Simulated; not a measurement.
**Au4C (slab): density, localisation and related maps**

```
Au C
1.0
     2.83873    0.00000    0.00000
    -1.41937    2.45841    0.00000
     0.00000    0.00000   22.62753
Au C
4 1
Direct
  0.33333 0.66667 0.17678
  0.66667 0.33333 0.28181
  0.33333 0.66667 0.38605
  0.66667 0.33333 0.49177
  0.00000 0.50000 0.57211
```

Level of theory: DFT LDA, scalar-relativistic, plane waves, PAW.

In a PAW calculation such maps are meaningful between the atoms, not at the nuclei.

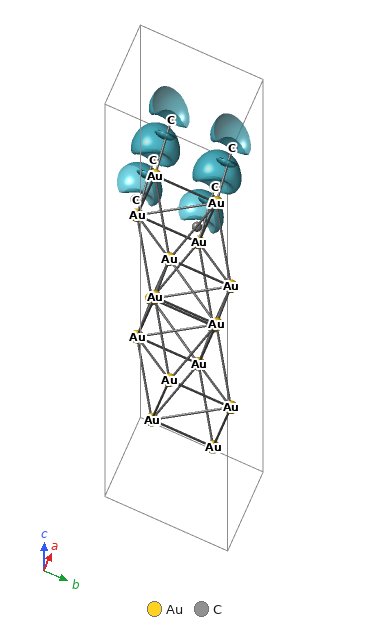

Figure 1. Isosurface of the electron localisation function at 0.8 (cyan), seen at an oblique angle. Core shells and regions of very low density are left out. Sticks mark near contacts.

**Where are the electrons localised?**

The surface consists of one lobe of the valence shell of C pointing towards Au (polar bonds) and one lobe on C, pointing away from the bonds (lone pairs), counted in one cell of 5 atoms. Counts are for one cell; the picture repeats the cell along the surface. Profiles from the grid: Au–C (1.99 Å): the ELF peaks at about 0.85 in the valence shell of C, 0.6 Å from its nucleus, and is about 0.40 at the midpoint. Au–Au (2.84 Å): the ELF is about 0.25 at the midpoint: no localised pair shows between them.

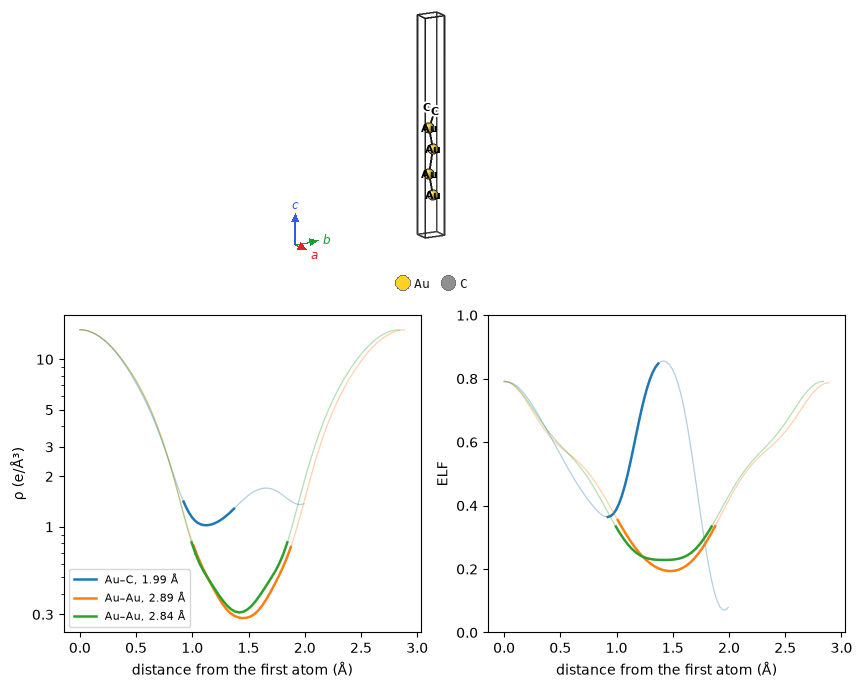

Figure 2. Valence charge density (pseudo) and electron localisation function along straight lines between neighbouring atoms. Thin, pale parts lie inside the atomic spheres. The structure is drawn too.

**What can be read from the curves?**

Au–C (1.99 Å): ρ is about 1.1 e/Å³ halfway, with its minimum of 1 e/Å³ about 1.1 Å from Au; the ELF peaks at about 0.85 in the valence shell of C, 0.6 Å from its nucleus, and is about 0.40 at the midpoint.
Au–Au (2.89 Å): the density is about 0.29 e/Å³ at the midpoint; the ELF is about 0.20 at the midpoint; no shared electron pair shows on this line.
Au–Au (2.84 Å): ρ at the midpoint is about 0.31 e/Å³; the ELF is about 0.25 at the midpoint (no localised pair shows between them).

**Does the calculation make it a metal, or give it a gap?**

It is metallic or semimetallic at this level of theory: no gap opens.

Time and hardware: the LDA relaxation behind this (5 atoms in its input) took 44 s (wall time) on one thread of Arm Neoverse V1, with a peak memory of 0.41 GiB. The command was `dft run input.yaml --threads 1 --pin off --max-ram 3072MiB --backend cpu --events-out ev --progress --plain --runs-dir out`. The host was shared, and the program was a development build.
